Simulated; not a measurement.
## Formation energy and levels of the antisite Al_P in AlPO4 (P3_121)

Charge states of Al_P in AlPO4 (P3_121), set against the band edges. Model: a cell of 72 host atoms with 1 P taken out and 1 Al put in.

Main program and level: unnamed code; place-levels on PBEsol runs: charge-transition levels and formation energies with image-charge correction and potential alignment at the atomic sites.

### 1. Set-up

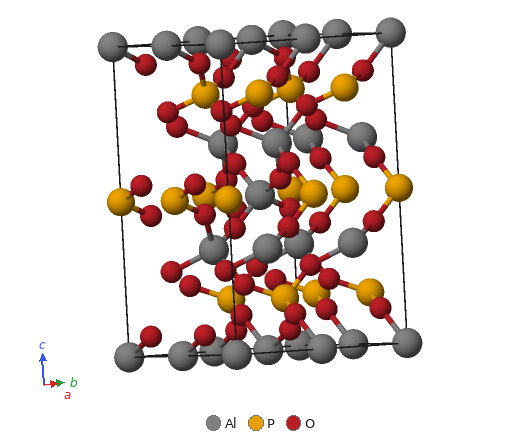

Start, viewed slightly off an axis; aluminium grey, phosphorus orange, oxygen red. Bonds to atoms that aren't drawn are left out. Some periodic images of atoms are drawn too.

The cell holds 72 atoms: 13 Al, 11 P and 48 O. Its edges and angles: a = 9.958 Å, b = 9.958 Å, c = 11.022 Å, α = 90.0°, β = 90.0°, γ = 120.0°. It derives from AlPO4 (space group P3_121). Nearest the centre at fractional (0.266, 0.266, 0.500): Al6 at 0.00 Å, O10 at 1.54 Å, O8 at 1.54 Å, O13 at 1.54 Å, O18 at 1.54 Å, Al1 at 3.11 Å, Al2 at 3.11 Å, Al38 at 3.11 Å.

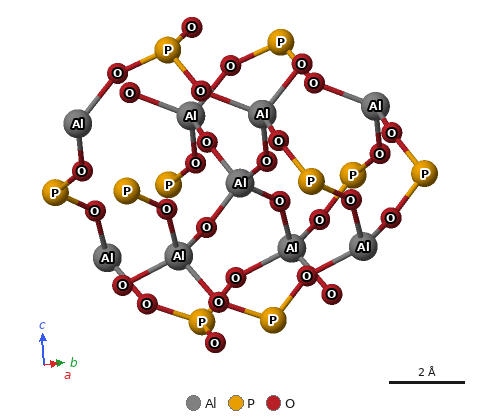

The atoms within 5 Å of the centre.

The host's dielectric constants go in as inputs: (2.41, 2.41, 2.45) for the electrons alone, 4.71 with the ions, from a response run on this crystal (DFPT, PBEsol) at that run's own cell.

The cell's shortest repeat is 10.0 Å.

### 2. What was run first

Levels follow from differences of total energies between charge states, each relaxed by itself.

Each atom starts 0.05 Å or so off its site in a random direction: a symmetric start keeps its symmetry, and would miss off-centre moves and Jahn–Teller distortions. Forces are taken at one point at (¼, ¼, ¼). The cell holds 2 electrons more than the neutral one, with a uniform background that keeps it neutral on the whole.

The sampling was tested on the host first: at the k-points planned (1x1x1 shifted 0.25 0.25 0.25) its energy lies 0.000 eV an atom from the dense-mesh value, under the bound of 0.02 eV set for this test; that bounds the host's error, not the defect's.

One of the inputs; charge, spin and start change from state to state.

Input file qm2.relax/input.yaml:

```yaml
crystal:
  lattice:
    - [9.957685, 6.0e-08, 0.0]
    - [-4.97884255, 8.62360814, 0.0]
    - [0.0, 0.0, 11.02217119]
  atoms:
    - { symbol: Al, position: [0.23358586, 0.0, 0.33333333] }
    - { symbol: Al, position: [0.0, 0.23358586, 0.66666667] }
[... 3 atom lines left out ...]
    - { symbol: Al, position: [0.26633973, 0.26633973, 0.5] }
[... 1 atom line left out ...]
    - { symbol: O, position: [0.29277041, 0.42141772, 0.44953416] }
    - { symbol: O, position: [0.07858228, 0.37135269, 0.78286749] }
    - { symbol: O, position: [0.42141772, 0.29277041, 0.55046584] }
    - { symbol: O, position: [0.37135269, 0.07858228, 0.21713251] }
[... 1 atom line left out ...]
    - { symbol: O, position: [0.20768201, 0.14553231, 0.3975139] }
    - { symbol: O, position: [0.35446769, 0.0621497, 0.73084723] }
[... 1 atom line left out ...]
    - { symbol: O, position: [0.0621497, 0.35446769, 0.26915277] }
[... 1 atom line left out ...]
    - { symbol: O, position: [0.14553231, 0.20768201, 0.6024861] }
    - { symbol: Al, position: [0.23358586, 0.5, 0.33333333] }
[... 6 atom lines left out ...]
    - { symbol: O, position: [0.29277041, 0.92141772, 0.44953416] }
[... 2 atom lines left out ...]
    - { symbol: O, position: [0.37135269, 0.57858228, 0.21713251] }
[... 2 atom lines left out ...]
    - { symbol: O, position: [0.35446769, 0.5621497, 0.73084723] }
[... 5 atom lines left out ...]
    - { symbol: Al, position: [0.5, 0.23358586, 0.66666667] }
[... 6 atom lines left out ...]
    - { symbol: O, position: [0.57858228, 0.37135269, 0.78286749] }
    - { symbol: O, position: [0.92141772, 0.29277041, 0.55046584] }
[... 5 atom lines left out ...]
    - { symbol: O, position: [0.5621497, 0.35446769, 0.26915277] }
[... 1 atom line left out ...]
    - { symbol: O, position: [0.64553231, 0.20768201, 0.6024861] }
[... 17 atom lines left out ...]
    - { symbol: O, position: [0.64553231, 0.70768201, 0.6024861] }
  host:
    repeats: [2, 2, 1]
    atoms:
      - { symbol: Al, position: [0.46717172, 0.0, 0.33333333] }
      - { symbol: Al, position: [0.0, 0.46717172, 0.66666667] }
      # ... 16 more atoms of the perfect host
total_charge: -2
basis:
  ecutwfc: 420
  xc_grid: 2
hamiltonian:
  xc: pbesol
kpoints:
  mp_grid: { grid: [1, 1, 1], shift: [0.25, 0.25, 0.25] }
scf:
  occupations: { method: fixed }
  max_iter: 60
output:
  forces: true
  charged_corrections:
    epsilon: [2.41, 2.41, 2.45]
    static_epsilon: 4.71
    defect_position: [0.26634, 0.26634, 0.5]
relax:
  f_tol: 0.02
  max_steps: 80
  random_displacement: { amplitude: 0.05, seed: 2734 }
checkpoint:
  write: "../qm2.relax.run"
  compress: false
  write_wavefunctions: true
  write_every: 100000
```

Command:

```bash
> dft run input.yaml --threads 4 --pin off --max-ram 7536MiB --backend cpu --events-out ev --progress --plain --runs-dir out
```

Defect states can disperse in a cell of this size, so the energy is taken again at a 2×2×2 shifted mesh, on the relaxed structure.

The run of this state that the levels use, under PBEsol:

Input file qm2.point/input.yaml:

```yaml
crystal:
  checkpoint: "../qm2.relax.run"
  host: checkpoint
total_charge: -2
basis:
  ecutwfc: 420
  xc_grid: 2
hamiltonian:
  xc: pbesol
kpoints:
  mp_grid: { grid: [2, 2, 2], shift: [0.5, 0.5, 0.5] }
scf:
  occupations: { method: fermi_dirac, width: 0.01 }
  max_iter: 60
output:
  forces: true
  eigenvalues: true
  charged_corrections:
    epsilon: [2.41, 2.41, 2.45]
    static_epsilon: 4.71
    defect_position: [0.26634, 0.26634, 0.5]
  eigenstates: { localisation: true }
  populations: true
checkpoint:
  read: "../qm2.relax.run"
  write: "../qm2.point.run"
  compress: false
  write_wavefunctions: false
  write_every: 100000
```

Relaxations under PBEsol at one point at (¼, ¼, ¼); times on 4 threads of Arm Neoverse V1, shared host:

```csv
charge,moment (μB),occupations,outcome,steps,largest displacement against the far atoms (Å),time
−2,0,fixed,converged,7,0.46,77 s
−1,1,fixed,converged,7,0.38,3.6 min
0,0,fixed,not converged,-,-,36 s
0,0,fermi-dirac,converged,6,0.31,1.9 min
0,2,fixed,converged,7,0.31,4.1 min
```

Single points under PBEsol at a 2×2×2 shifted mesh; times on 4 threads of Arm Neoverse V1, shared host:

```csv
charge,moment (μB),occupations,outcome,time
−2,0,fermi-dirac,converged,75 s
−1,1,fermi-dirac,converged,3.1 min
0,0,fermi-dirac,converged,2.1 min
0,2,fermi-dirac,converged,3.2 min
```

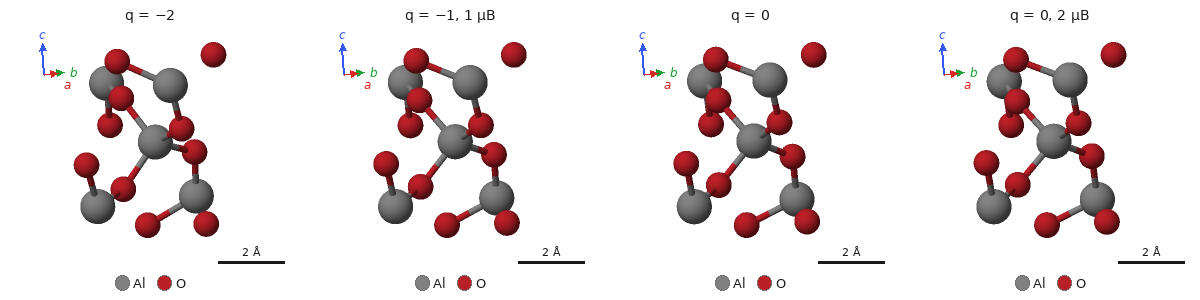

The structures near the centre after relaxation with PBEsol, by charge. Bonds to atoms that aren't drawn are left out.

Distances (Å) from Al6 to the nearest atoms after relaxation with PBEsol:

```csv
charge,moment (μB),1.,2.,3.,4.,5.,6.
−2,0,O 1.75,O 1.75,O 1.75,O 1.75,Al 3.05,Al 3.05
−1,1,O 1.73,O 1.73,O 1.75,O 1.75,Al 3.12,Al 3.12
0,0,O 1.73,O 1.73,O 1.74,O 1.74,Al 3.18,Al 3.19
0,2,O 1.72,O 1.72,O 1.74,O 1.74,Al 3.20,Al 3.20
```

### 3. Levels against the band edges, PBEsol

A charged cell interacts with its images and the background, and its potential has another zero than the host's. place-levels removes the first by a point-charge model, screened by the static dielectric constant since the ions have relaxed around the charge, and the second by comparing potentials at atoms far from the defect.

The host is a run of the defect-free crystal in the same cutoffs, grids and k-points, so that basis and sampling errors cancel in part in the differences. The host is run in a cell of 18 atoms on a matching mesh. Its band edges are searched through the zone by a band path, so the gap is smaller than, or equal to, that on the mesh. Chemical potentials are energies per atom of P (black phosphorus) and Al (fcc), run with the same functional and cutoff.

Input file levels.point.yaml:

```yaml
host:
  run: host.point.run
states: [qm2.point.run, qm1_M1.point.run, q0.point.run, q0_M2.point.run]
geometry_from:
  qm2.point.run: qm2.relax.run
  qm1_M1.point.run: qm1_M1.relax.run
  q0.point.run: q0.relax_smeared.run
  q0_M2.point.run: q0_M2.relax.run
  host.point.run: host.relax.run
chemical_potentials:
  P:
    energy: -740.035931
    dataset: <sha256 of the dataset>
  Al:
    energy: -524.553864
    dataset: <sha256 of the dataset>
epsilon: [2.41, 2.41, 2.45]
static_epsilon: 4.71
vertical:
  - { from: qm2.point.run, to: qm2.point_neutral.run }
  - { from: qm1_M1.point.run, to: qm1_M1.point_neutral.run }
```

Command:

```bash
> dft place-levels levels.point.yaml -- --threads 4 --pin off --max-ram 7536MiB
```

Numbers of over 12 decimals in the logs are rounded to 6 here.

The program printed:

```text
[... repeated set-up lines and file paths are left out, and long positions are rounded to six places ...]
(0/-1) 0.932 eV above the valence edge, 4.732 eV under the conduction edge
(-1/-2) 2.540 eV above the valence edge, 3.124 eV under the conduction edge
formation energy of charge 0: +4.891 eV with the Fermi level at the valence edge
formation energy of charge -1: +5.823 eV with the Fermi level at the valence edge
formation energy of charge -2: +8.363 eV with the Fermi level at the valence edge
vertical -2 to 0: no energy, since no alignment is typed
  the change from vertical[0].from (qm2.point.run) to vertical[0].to (qm2.point_neutral.run): by its potential at epsilon [2.41, 2.41, 2.45] it stands at 0.266 0.266 0.500, with an rms radius of about 3.5 Å (1.8 1.8 2.4 Å across the planes of the cell's [...]
vertical -1 to 0: no energy, since no alignment is typed
  the change from vertical[1].from (qm1_M1.point.run) to vertical[1].to (qm1_M1.point_neutral.run): by its spins about the atoms it stands at 0.240 0.240 0.500, with an rms radius of about 2.3 Å (1.3 1.3 1.5 Å across the planes of the cell's vectors); [...]
  edges by pbesol, gap 5.664 eV; the host is sampled to repeats of 19.92 Å
  the defect's cells are sampled to repeats of 19.92 Å, like sampling
  charge 0: +0.000 eV for its dipole among its images, +0.000 omitted
  charge -1: -41942.4708 eV with its correction of +0.437 eV, at epsilon 4.71, aligned at sites: +0.0036 eV, mean over 31 atomic sites at or beyond 4.98 Å from the defect at [0.2663, 0.2663, 0.5000], with +0.005184 for the charge's moments and without [...]
  charge -2: -41937.9135 eV with its correction of +1.626 eV, at epsilon 4.71, aligned at sites: +0.0684 eV, mean over 31 atomic sites at or beyond 4.98 Å from the defect at [0.2663, 0.2663, 0.5000], with +0.006292 for the charge's moments and without [...]
  charge 0: states[2] (q0.point.run) stands 0.304 eV higher, with a moment of 0.00 μB against 2.00
  states[2] (q0.point.run): levels filled in part (TS 0.020 eV): its energy is of no whole electron's
  of states[3] (q0_M2.point.run): its displacements don't fall off away from the defect: farther atoms stand 0.071 Å off the host's places. [...]
  of states[1] (qm1_M1.point.run): its alignment with the host at atomic sites is doubtful: the mean over the far sites moves by -0.0759 eV from their farther parts to their nearer, more than 0.05 eV. [...]
  of states[0] (qm2.point.run): it parts from the run at its places by a charge that spreads by about 2.4 Å along one vector (1.9 Å or more is wide), by its potential at epsilon [2.41, 2.41, 2.45], taken for that of held ions (one typed too small widens it), [...]
  of states[2] (q0.point.run): its displacements don't fall off away from the defect: farther atoms stand 0.072 Å off the host's places. [...]
  of vertical[0].from (qm2.point.run): its displacements don't fall off away from the defect: farther atoms stand 0.073 Å off the host's places. [...]
  vertical[0].to (qm2.point_neutral.run): levels filled in part (TS 0.021 eV): its energy is of no whole electron's
  of vertical[0].to (qm2.point_neutral.run): its displacements don't fall off away from the defect: farther atoms stand 0.073 Å off the host's places. [...]
  of vertical[1].from (qm1_M1.point.run): its displacements don't fall off away from the defect: farther atoms stand 0.055 Å off the host's places. [...]
  vertical[1].to (qm1_M1.point_neutral.run): levels filled in part (TS 0.019 eV): its energy is of no whole electron's
  of vertical[1].to (qm1_M1.point_neutral.run): its displacements don't fall off away from the defect: farther atoms stand 0.055 Å off the host's places. [...]
```

It took 0.41 s on 4 threads of Arm Neoverse V1, shared host.

Levels between the charges placed, in eV above the valence top:

```csv
,gap (eV),(0/−1),(−1/−2)
PBEsol,5.66,0.93,2.54
```

Corrections by state:

```csv
charge,moment (μB),image terms and alignment (eV),band filling (eV),ε used,"over the lowest of its charge, as the program ranks them, band filling apart (eV)"
0,2.0,0.000,-,-,0.000
−1,1.0,0.437,-,4.71,0.000
−2,0.0,1.626,-,4.71,0.000
0,0.0,0.000,-,-,0.304
```

The charged structures listed were also run neutral, and place-levels reads from each pair, by the potential or the spins, how wide the charge is by which they differ; that can be the carrier of either run.

```csv
charge,rms radius (Å),spread where it is widest against the cell (Å),wide from (Å),reading
−1,2.3,1.27,1.49,narrow
−2,3.5,2.41,1.91,wide
```

The neutral runs of these pairs need not share the spin of the lowest neutral state, and very wide values only mean spread over the cell.

From the program's caveats on the states, each cut to its opening words:

- charge 0 (2 μB): its displacements don't fall off away from the defect: farther atoms stand 0.071 Å off the host's places
- charge −1 (1 μB): its alignment with the host at atomic sites is doubtful: the mean over the far sites moves by -0.0759 eV from their farther parts to their nearer, more than [...]
- charge −1 (1 μB): its displacements don't fall off away from the defect: farther atoms stand 0.055 Å off the host's places
- charge −2: it parts from the run at its places by a charge that spreads by about 2.4 Å along one vector (1.9 Å or more is wide), by its potential at epsilon [2.41, 2.41, [...]
- charge −2: its alignment with the host at atomic sites is doubtful: the mean over the far sites moves by -0.1456 eV from their farther parts to their nearer, more than [...]
- charge −2: its displacements don't fall off away from the defect: farther atoms stand 0.073 Å off the host's places
- charge 0: its displacements don't fall off away from the defect: farther atoms stand 0.072 Å off the host's places

Chemical potentials of the elements' reference phases, run alike. Formation energies (elemental references), with the Fermi level at the valence top and at the conduction bottom (gap 5.66 eV):

```csv
charge,at valence top (eV),at conduction bottom (eV),correction included (eV)
0,4.89,4.89,0.00
−1,5.82,0.16,0.44
−2,8.36,-2.96,1.63
```

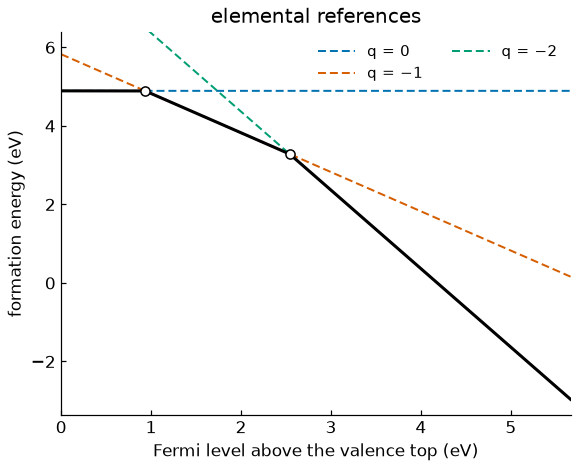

Formation energy against Fermi level; the thick line follows the lowest charge state and circles mark the transition levels.

### 4. Results

```json
{
 "gap of the host": "5.66 eV (PBEsol)",
 "level (0/minus 1)": "0.93 eV above the valence top",
 "level (minus 1/minus 2)": "2.54 eV above the valence top",
 "lowest of the charges placed, just above the valence top (0.02 eV)": "0",
 "lowest of the charges placed, just below the conduction bottom (0.02 eV)": "−2",
 "lowest formation energy at mid-gap of the charges run, elemental references": "2.70 eV"
}
```

In words: Of the charges placed (−2, −1 and 0), the lowest changes at 0.93 eV (0/−1) and 2.54 eV (−1/−2) above the valence top, in a gap of 5.66 eV. Charges above 0 and below −2 were not placed, so these runs say nothing of levels that involve them. States placed: 0 at 2 μB and 0 μB; −1 at 1 μB; −2 at 0 μB. Other spin states or structures, where not listed, weren't placed. Corrections reach 1.6 eV, so the cell is small for these charges and their levels are rough. The program doubts the alignment of potentials for at least one state, a sign that the cell is small. What this leaves open: PBEsol makes the gap too small and tends to spread out bound carriers; where a gas molecule sets a chemical potential or the host's formation energy, its binding is uncorrected.

[Logs are printed without paths, hosts, clocks, repeated set-up lines and the standing remarks that a program may print on its own settings, such as how far it seeks lower states.]

[Hosts, paths, dates, database ids (printed as entryN), source tags and the programs' standing remarks are cut or masked in the printed files.]

[Where a table of states has a column of steps, it counts the stored structures, which are thinned; the runs took as many ionic steps or more.]

[A defect's name tells the site on which it was built; relaxed atoms can leave that site.]

[For some hosts the program warned that the k-mesh of the response run may be too coarse for force constants and the static dielectric constant; such warnings are not shown here.]
